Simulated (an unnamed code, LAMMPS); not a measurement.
# A ladder of settings on free surface of ionic liquid triethylsulfonium formate with water at 380 K (81 atoms)

Aim: see how far forces, energy and gap of free surface of ionic liquid triethylsulfonium formate with water at 380 K (81 atoms) move when the settings change, and what each change costs. A setting counts as converged where the r.m.s. difference of forces stays under 1 % of the r.m.s. force.

Calculated with the unnamed code; Kohn-Sham DFT, PBE+D3(BJ), PAW (set soft_2), plane waves.

### 1. The starting structure

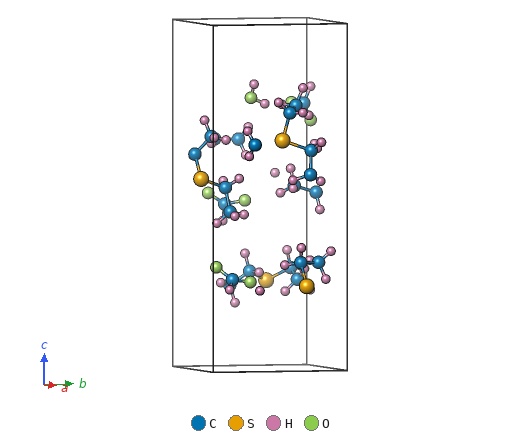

The starting structure, seen from the side, with the c axis up (carbon blue, sulfur orange, hydrogen pink, oxygen green). Bonds to atoms that aren't drawn are left out. Some periodic images of atoms are drawn too.

The cell holds 81 atoms: 21 C, 3 S, 50 H and 7 O. Cell: a = 8.668 Å, b = 8.668 Å, c = 21.472 Å, α = 90.0°, β = 90.0°, γ = 90.0°. 3 triethylsulfonium, 3 formate, 1 H2O placed at random, at 0.984 g/cm³, as a film with 10 Å of vacuum; overlaps pushed apart, then 10 ps at 430 K with MMFF94 bonds, angles, torsions, charges and radii (Halgren, J. Comput. Chem. 17, 490 (1996)) in harmonic and 12-6 forms; SPC/E water (Berendsen, Grigera and Straatsma, J. Phys. Chem. 91, 6269 (1987)); charges of ions scaled by 0.8. Snapshot after 30 ps at 380 K and fixed volume. Vacuum lies along c.

Before any run, some limits are plain. The network of contacts between molecules at the start is that of the classical potential that made the cell, and needn't be the one that DFT or experiment would give. Only the Γ point is sampled, in a cell whose shortest periodic width is 9 Å.

### 2. The classical run that made the cell

A classical potential makes the cell.

This step: classical MD, MMFF94 bonds, angles, torsions, charges and radii (Halgren, J. Comput. Chem. 17, 490 (1996)) in harmonic and 12-6 forms; SPC/E water (Berendsen, Grigera and Straatsma, J. Phys. Chem. 91, 6269 (1987)); charges of ions scaled by 0.8 (LAMMPS 22 Jul 2025 - Update 4).

Contents of in.lmp:

```
# free surface of ionic liquid triethylsulfonium formate with water
units real
atom_style full
boundary p p p
bond_style harmonic
angle_style harmonic
dihedral_style opls
improper_style harmonic
special_bonds lj 0 0 0.5 coul 0 0 0.75
read_data data.lmp
neigh_modify delay 0 every 1 check yes one 4000
comm_modify cutoff 12.0
timestep 0.5
thermo_style custom step time temp pe press density
thermo_modify norm yes
# push overlapping molecules apart
pair_style soft 2.6
pair_coeff * * 0.0
variable a equal ramp(1,60)
fix ad all adapt 1 pair soft a * * v_a
velocity all create 430 229674 mom yes dist gaussian
fix lim all nve/limit 0.03
fix lan all langevin 430 430 50 229675 zero yes
thermo 1000
run 3000 post no
unfix ad
pair_style lj/cut/coul/long 7.8
pair_modify mix arithmetic
pair_coeff 1 1 0.0678 3.3680   # C
pair_coeff 2 2 0.2681 3.6400   # S
pair_coeff 3 3 0.0216 2.5400   # H
pair_coeff 4 4 0.0763 3.0960   # O
pair_coeff 5 5 0.0678 3.4070   # C
pair_coeff 6 6 0.1553 3.1660   # O
# [... 20 lines left out ...]
compute msd all msd com yes
thermo 7500
fix md all nvt temp 380 380 100
run 30000 post no
print "== T380: mean square displacement over the hold $(c_msd[4]:%.2f) A^2"
unfix md
uncompute msd
write_dump all custom T380.dump id type xs ys zs modify sort id
```

Command:

```
lmp -in in.lmp -log none -nocite
```

Numbers of over 12 decimals in the logs are rounded to 6 here.

The log of the run:

```text
LAMMPS (22 Jul 2025 - Update 4)
Reading data file ...
  orthogonal box = (0 0 0) to (8.66843 8.66843 21.47169)
  81 atoms
  orthogonal box = (0 0 0) to (8.66843 8.66843 21.47169)
  74 bonds
  127 angles
  135 dihedrals
  3 impropers
WARNING: Bond/angle/dihedral extent > half of periodic box length
   Step          Time           Temp          PotEng         Press         Density
         0   0              430            0.052014505    2319.5903      0.52572209
      1000   500            430.28544      1.5165003      4302.7733      0.52572209
      2000   1000           417.89775      1.1530301      9340.3757      0.52572209
      3000   1500           406.46483      1.2491217      5689.6272      0.52572209
WARNING: Bond/angle/dihedral extent > half of periodic box length
PPPM initialization ...
WARNING: System is not charge neutral, net charge = 3e-05
  G vector (1/distance) = 0.31429782
  grid = 5 5 10
  estimated relative force accuracy = 5.1953305e-05
WARNING: Bond/angle/dihedral extent > half of periodic box length
   Step          Time           Temp          PotEng         Press         Density
[... 18 lines left out ...]
WARNING: Bond/angle/dihedral extent > half of periodic box length
   Step          Time           Temp          PotEng         Press         Density
      2000   1000           404.46247     -0.6555354      4118.1243      0.52572209
[... 5 lines left out ...]
WARNING: Bond/angle/dihedral extent > half of periodic box length
WARNING: Bond/angle/dihedral extent > half of periodic box length
   Step          Time           Temp          PotEng         Press         Density
[... 4 lines left out ...]
WARNING: Bond/angle/dihedral extent > half of periodic box length
WARNING: Bond/angle/dihedral extent > half of periodic box length
   Step          Time           Temp          PotEng         Press         Density
[... 2 lines left out ...]
     30000   29000          392.63465     -0.75042339    -1613.5349      0.52572209
     37500   36500          495.00422     -0.92317318     256.81         0.52572209
     45000   44000          477.10834     -0.85037866     1616.8368      0.52572209
     47000   46000          385.73206     -0.63438149    -651.79074      0.52572209
WARNING: Bond/angle/dihedral extent > half of periodic box length
== T380: mean square displacement over the hold 76.67 A^2
```

The input also reads data.lmp (atoms, bonds and types; not printed here).

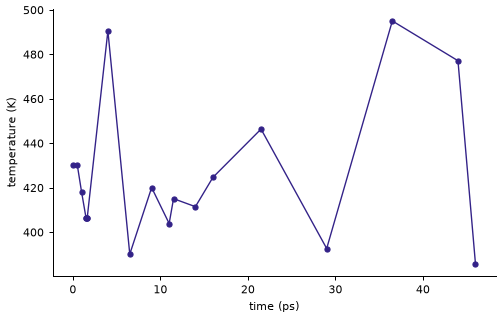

Temperature against time.

### 3. Plane-wave single point

This run is the reference for what follows, at a cutoff of 420 eV.

Contents of input.yaml:

```yaml
crystal:
  lattice:
    - [8.66843, 0.0, 0.0]
    - [0.0, 8.66843, 0.0]
    - [0.0, 0.0, 21.47169]
  atoms:
    - { symbol: C, position: [0.54309, 0.26468, 0.41643] }
    - { symbol: C, position: [0.49812, 0.24246, 0.48559] }
    - { symbol: S, position: [0.54808, 0.04693, 0.51245] }
    - { symbol: C, position: [0.4328, 0.03565, 0.58205] }
    - { symbol: C, position: [0.48545, 0.14091, 0.63322] }
    - { symbol: C, position: [0.42038, 0.94224, 0.46725] }
    - { symbol: C, position: [0.42619, 0.77801, 0.48704] }
    - { symbol: H, position: [0.50257, 0.3805, 0.40726] }
    - { symbol: H, position: [0.66875, 0.26147, 0.40626] }
    - { symbol: H, position: [0.50063, 0.17892, 0.38344] }
    - { symbol: H, position: [0.56272, 0.32623, 0.51227] }
    - { symbol: H, position: [0.37324, 0.26482, 0.50307] }
    - { symbol: H, position: [0.43864, 0.92525, 0.60774] }
    - { symbol: H, position: [0.3155, 0.058, 0.57597] }
    - { symbol: H, position: [0.44659, 0.10291, 0.67945] }
    - { symbol: H, position: [0.46222, 0.2582, 0.62221] }
    - { symbol: H, position: [0.61162, 0.12549, 0.63227] }
    - { symbol: H, position: [0.2994, 0.98019, 0.47031] }
    - { symbol: H, position: [0.47185, 0.95493, 0.41836] }
    - { symbol: H, position: [0.54462, 0.73346, 0.48177] }
    - { symbol: H, position: [0.3348, 0.70231, 0.46554] }
    - { symbol: H, position: [0.3997, 0.75837, 0.53658] }
    - { symbol: C, position: [0.09305, 0.39823, 0.19654] }
    - { symbol: C, position: [0.12206, 0.53735, 0.23634] }
    - { symbol: S, position: [0.00424, 0.69573, 0.20774] }
    - { symbol: C, position: [0.13093, 0.83902, 0.24565] }
    - { symbol: C, position: [0.29098, 0.84171, 0.21461] }
    - { symbol: C, position: [0.86654, 0.69361, 0.27341] }
    - { symbol: C, position: [0.78439, 0.85059, 0.27186] }
    - { symbol: H, position: [0.16921, 0.30773, 0.20557] }
    - { symbol: H, position: [0.10713, 0.43243, 0.14614] }
    - { symbol: H, position: [0.97426, 0.35608, 0.1958] }
    - { symbol: H, position: [0.25151, 0.56834, 0.23534] }
    - { symbol: H, position: [0.09871, 0.50924, 0.28777] }
    - { symbol: H, position: [0.088, 0.95624, 0.24103] }
    - { symbol: H, position: [0.15524, 0.80612, 0.29712] }
    - { symbol: H, position: [0.28577, 0.93973, 0.18407] }
    - { symbol: H, position: [0.39137, 0.86121, 0.24571] }
    - { symbol: H, position: [0.29069, 0.75074, 0.18067] }
    - { symbol: H, position: [0.79489, 0.59602, 0.26556] }
    - { symbol: H, position: [0.92936, 0.67859, 0.31699] }
    - { symbol: H, position: [0.65604, 0.82461, 0.27609] }
    - { symbol: H, position: [0.8066, 0.93641, 0.30398] }
    - { symbol: H, position: [0.8123, 0.89632, 0.22402] }
    - { symbol: C, position: [0.89322, 0.75748, 0.52702] }
    - { symbol: C, position: [0.86371, 0.77234, 0.59618] }
    - { symbol: S, position: [0.81399, 0.57333, 0.62506] }
    - { symbol: C, position: [0.01505, 0.48594, 0.61576] }
    - { symbol: C, position: [0.00037, 0.31264, 0.61684] }
    - { symbol: C, position: [0.83007, 0.62368, 0.70452] }
    - { symbol: C, position: [0.69044, 0.70992, 0.72346] }
    - { symbol: H, position: [0.01545, 0.75812, 0.51731] }
    - { symbol: H, position: [0.84188, 0.84885, 0.50673] }
    - { symbol: H, position: [0.83478, 0.64451, 0.51051] }
    - { symbol: H, position: [0.96199, 0.81821, 0.6213] }
    - { symbol: H, position: [0.76327, 0.8476, 0.60042] }
    - { symbol: H, position: [0.06215, 0.52614, 0.57068] }
    - { symbol: H, position: [0.09419, 0.53522, 0.65182] }
    - { symbol: H, position: [0.11063, 0.25598, 0.60643] }
    - { symbol: H, position: [0.94936, 0.27257, 0.65594] }
    - { symbol: H, position: [0.92119, 0.29313, 0.58268] }
    - { symbol: H, position: [0.93074, 0.68963, 0.70696] }
    - { symbol: H, position: [0.85565, 0.53117, 0.73563] }
    - { symbol: H, position: [0.67425, 0.8116, 0.69402] }
    - { symbol: H, position: [0.69561, 0.76102, 0.77363] }
    - { symbol: H, position: [0.60001, 0.63107, 0.7259] }
    - { symbol: O, position: [0.11986, 0.50234, 0.44078] }
    - { symbol: C, position: [0.07427, 0.36556, 0.43038] }
    - { symbol: O, position: [0.0592, 0.2468, 0.4624] }
    - { symbol: H, position: [0.03202, 0.36494, 0.38184] }
    - { symbol: O, position: [0.27853, 0.80127, 0.7248] }
    - { symbol: C, position: [0.18835, 0.9197, 0.72035] }
    - { symbol: O, position: [0.14233, 0.98574, 0.67045] }
    - { symbol: H, position: [0.15959, 0.97975, 0.76789] }
    - { symbol: O, position: [0.56339, 0.15592, 0.25736] }
    - { symbol: C, position: [0.6324, 0.25462, 0.22219] }
    - { symbol: O, position: [0.60651, 0.39649, 0.21436] }
    - { symbol: H, position: [0.73757, 0.20285, 0.19551] }
    - { symbol: O, position: [0.29201, 0.49579, 0.73961] }
    - { symbol: H, position: [0.2807, 0.60189, 0.72191] }
    - { symbol: H, position: [0.35038, 0.50126, 0.77972] }
kpoints:
  mp_grid: { grid: [1, 1, 1] }
hamiltonian:
  xc: pbe
  dispersion: d3bj
scf:
  occupations: { method: fermi_dirac, width: 0.025 }
output:
  forces: true
  populations: intrinsic
  dos:
    method: { smearing: { sigma: 0.08 } }
    de: 0.1
    projected: { site_lists: { C: [C], H: [H], O: [O], S: [S] } }
  eigenvalues: true
  write_density: true
  write_potential: true
  volumetric_format: npy
```

Command:

```
dft run input.yaml --threads 4 --pin off --max-ram 8192MiB --backend cpu --events-out ev --progress --plain --runs-dir out
```

The log of the run:

```text
Engine: dft, aarch64-unknown-linux-gnu
Pseudopotentials: kind: paw
Pseudopotential: C, paw, valence charge 4, recommended cutoff 420 eV (normal), C.paw
Pseudopotential: S, paw, valence charge 6, recommended cutoff 420 eV (normal), S.paw
Pseudopotential: H, paw, valence charge 1, recommended cutoff 420 eV (normal), H.paw
Pseudopotential: O, paw, valence charge 6, recommended cutoff 420 eV (normal), O.paw
[... 5 lines on functional and potentials left out ...]
Crystal: 81 atoms, lattice volume = 1613.419 Å³
Basis set: ecut = 420 eV, 31607 PW (Γ), exchange–correlation on 120×120×288 points (8 copies of the dense FFT grid, shifted against one another)
Bands: 178, of which v1, the nominal top of the filled ones, is band 97 counted from 1 (96 counted from 0)
Symmetry: 1 space group operations
Space group: P1 (ITA 1), of the structure as read, at distance tolerance 1.2e-4 Å
k-points: 1
[... 9 lines on functional and potentials left out ...]
Initial density: superposition of atomic densities (neutral atoms: chi_scale 0, normalization atom), corrected by the library's trained network
Initial wavefunctions: pseudopotential atomic-orbital guess
Functional: x = pbe(κ = 0.804, μ = 0.219515), c = pbe(β = 0.066725)
SCF iter   1: F=—  HF=-12745.727025 eV  |F-HF|=—  |Δ(HF+E_count)|=         —  Δρ=6.99e-3  dr2=1.86e0  ethr=1.77e-3  ⟨swp⟩=6.0  Hψ=860  notcnv=0  defer=33
preconditioner: auto → Resta (q_TF=auto, 1.917 Å⁻¹)  ε∞=1.9  [insulator: Δε(μ)=3.192 eV  Ē_g=13.303 eV  σ=0.025 eV  W_gap=1.00  n_scr=200 (ndim 8)  ℏωp=12.4 eV  f_vac=0.509  D(μ)=0.00/eV (n_scr^D=0)  ε∞_Penn≈1.9  vacuum switching on, ρ_ref=1.3e-2 e/Å³]
SCF iter   2: F=—  HF=-12745.070606 eV  |F-HF|=—  |Δ(HF+E_count)|=   6.56e-1  Δρ=4.27e-3  dr2=2.95e-1  ethr=9.58e-4  ⟨swp⟩=2.0  Hψ=306  notcnv=0  defer=75
SCF iter   3: F=—  HF=-12744.990625 eV  |F-HF|=—  |Δ(HF+E_count)|=   8.00e-2  Δρ=1.93e-3  dr2=8.62e-2  ethr=1.52e-4  ⟨swp⟩=2.0  Hψ=306  notcnv=0  defer=75
SCF iter   4: F=—  HF=-12744.971019 eV  |F-HF|=—  |Δ(HF+E_count)|=   1.96e-2  Δρ=1.19e-3  dr2=2.19e-2  ethr=4.45e-5  ⟨swp⟩=3.0  Hψ=205  notcnv=0  defer=75
SCF iter   5: F=—  HF=-12744.967996 eV  |F-HF|=—  |Δ(HF+E_count)|=   3.02e-3  Δρ=5.06e-4  dr2=3.55e-3  ethr=1.13e-5  ⟨swp⟩=3.0  Hψ=301  notcnv=0  defer=75
SCF iter   6: F=—  HF=-12744.967563 eV  |F-HF|=—  |Δ(HF+E_count)|=   4.33e-4  Δρ=1.36e-4  dr2=1.74e-4  ethr=1.83e-6  ⟨swp⟩=3.0  Hψ=198  notcnv=0  defer=75
SCF iter   7: F=—  HF=-12744.967664 eV  |F-HF|=—  |Δ(HF+E_count)|=   1.01e-4  Δρ=3.82e-5  dr2=1.70e-5  ethr=8.99e-8  ⟨swp⟩=2.0  Hψ=163  notcnv=0  defer=75
SCF iter   8: F=—  HF=-12744.968022 eV  |F-HF|=—  |Δ(HF+E_count)|=   3.59e-4  Δρ=1.73e-5  dr2=3.91e-6  ethr=8.77e-9  ⟨swp⟩=3.0  Hψ=202  notcnv=0  defer=75
SCF iter   9: F=—  HF=-12744.968022 eV  |F-HF|=—  |Δ(HF+E_count)|=   2.89e-7  Δρ=6.51e-6  dr2=5.19e-7  ethr=2.01e-9  ⟨swp⟩=3.0  Hψ=200  notcnv=0  defer=75
SCF iter  10: F=-12744.968023 eV  HF=-12744.968023 eV  |F-HF|=1.85e-8  |Δ(HF+E_count)|=   9.14e-8  Δρ=1.97e-6  dr2=3.85e-8  ethr=5.15e-11  ⟨swp⟩=25.0  Hψ=1745  notcnv=0
SCF 1 converged in 10 iterations: F = -12744.968023 eV  dr2 = 3.85e-8
  greatest PAW one-centre occupation: 0.872 electrons in one spin orbital (limit 2), on the O atom at site 68 (counted from 0), in its partial waves of l = 0
WARN: The output density's exchange-correlation potential varies sharply where the density is thin. Do not read a vacuum level from v_tot or v_xc, or from such a field of the output density. On a cell that repeats whose density bears no net charge and no dipole along the vacuum's axis use v_es (v_loc + v_h of the components); [...]
SCF converged after 10 iterations
Free energy (F): -12744.968023 eV
Harris-Foulkes:  -12744.968023 eV  (|F-HF|=1.85e-8)
Internal energy: -12744.968023 eV  (E = F + TS)
E sigma→0 (E₀):  -12744.968023 eV
Fermi energy:    -0.731673 eV
--- Per-component energies (eV) ---
  E_band       = -1924.323140
  E_kinetic    = 4143.677990
  E_local      = -34324.639331  (includes V_loc(G=0)·N_el)
  E_nonlocal   = 1077.975269
  E_hartree    = 15182.047868
  E_xc         = -2260.821740
  E_vxc        = -2741.322200  (∫ρ·V_xc dr)
  E_paw        = -5022.780889  (= ΣΔE_a)
  E_vpaw       = -444.058576  (= ΣTr[D̂ρ^β])
  E_aug_tail   = -0.050748  (compensation charges beyond the density's cutoff)
  E_ewald      = 8462.665996
  E_disp       = -3.042437  (pairwise vdW)
  E_smearing   = -0.000000  (= −TS)
  E_closure    = 0.000000  (closes the sum)
  Σ components = -12744.968023   (vs F -12744.968023, Δ=0.00e0)
--- Forces (eV/Å), atoms counted from 1 ---
  atom   1  C      0.29856784    -0.39487359     0.52121071
  atom   2  C     -0.76878536     0.05369973     0.12994147
  atom   3  S     -0.52178768     1.40596520     1.27621131
  atom   4  C      0.99111314    -0.64328259     2.41426521
  atom   5  C      1.89750605    -0.38318086    -0.01002640
  atom   6  C     -0.38015063    -0.83020670    -2.62321974
  atom   7  C     -0.14898858    -2.11660623     0.61091738
  atom   8  H     -0.28339065     0.29548174    -0.68607521
  atom   9  H     -0.19049056     0.17862567     0.70428700
  atom  10  H     -0.70767392     0.25531315    -0.10794366
  atom  11  H      0.68293716     0.04468279     0.53269331
  atom  12  H      1.11843383    -0.52610483    -1.31602367
  atom  13  H      0.12986553    -0.42902260    -1.09025440
  atom  14  H     -1.97826995     0.10821640    -1.17292235
[...]
atom  80  H      0.39088064    -0.02606080     0.99287347
  atom  81  H     -0.86663087     0.41898281    -1.36341400
  max |Σ_I F_I| component: 3.03e-5 eV/Å
--- Band table (eV) ---
  k-point 0: bands = ["-22.2045", "-22.0691", "-21.3295", "-21.3078", [... 162 levels ...], "6.0916", "6.1384", "6.2029", "6.2256", "6.2845", "6.3524", "6.3710", "6.3990", "6.4932", "6.6027", "6.6829", "6.7197"]
--- intrinsic populations: 81 sites ---
  site symbol       q [e]
     0      C      4.5485
     1      C      4.4151
     2      S      5.2159
[...]
80      H      0.6096
  spilling = -0.000000 (of n_electrons = 194.000000)
```

The job ended after 13 s (4 threads of Arm Neoverse V1, shared host; peak memory 1.3 GiB).

The column dr2 measures how far the density is from self-consistency, as an energy; F and HF (Harris–Foulkes) agree once it is small.

The program notes that the exchange-correlation potential is rough where the density is thin.

Numbers from this run:

```
free energy                                      : -12744.9680 eV
free energy per atom                             : -157.3453 eV/atom
SCF cycles                                       : 10
r.m.s. force component                           : 1.023 eV/Å
longest force                                    : 4.206 eV/Å
Fermi energy                                     : -0.7317 eV
gap (highest filled to lowest empty level) : 1.459 eV
```

The r.m.s. force component of 1.0 eV/Å sets the scale for the differences below.

(Part 1 of 4 ends here.)

[Logs are printed without paths, hosts, clocks, repeated set-up lines and the standing remarks that a program may print on its own settings, such as how far it seeks lower states.]

[Hosts, paths, dates, database ids (printed as entryN), source tags and the programs' standing remarks are cut or masked in the printed files.]

[The MMFF94 radii named for the starting cell were scaled by 0.96; in molecules described by MMFF94, hydrogen bound to N, O or S took a small fixed 12-6 site in their place.]
